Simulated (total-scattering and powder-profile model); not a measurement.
# Pair distribution function of NaFe₄Sb₁₂

NaFe₄Sb₁₂, cubic, space group Im3̄ (No. 204); a = 9.182 Å (computed by DFT). Total scattering of X-rays by this structure would give the G(r) below, computed and cut at Q = 24 Å⁻¹.

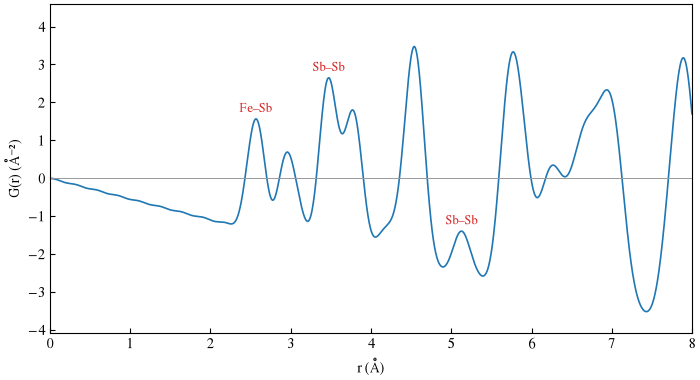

The first peak, at 2.57 Å, comes from Fe–Sb pairs: in the structure Fe has six Sb neighbours at 2.57 Å. Next come Sb–Sb pairs at 2.92 to 3.02 Å. Below the first distance there are no pairs, so G(r) falls along −4πρ₀r, here with ρ₀ = 0.044 atoms/Å³; the ripples on that line and between the peaks come from the cut at Q = 24 Å⁻¹. With X-rays a pair counts by the product of its electrons: Sb–Sb weighs 21 times as much as Na–Na.

```
 pair  distance (Å)  neighbours per first atom
Fe–Sb          2.57                          6
Sb–Sb  2.92 to 3.02                          2
Na–Sb          3.41                         12
Sb–Sb          3.47                          4
Sb–Sb          3.78                          4
Na–Fe          3.98                          8
Sb–Sb          4.20                          1
```
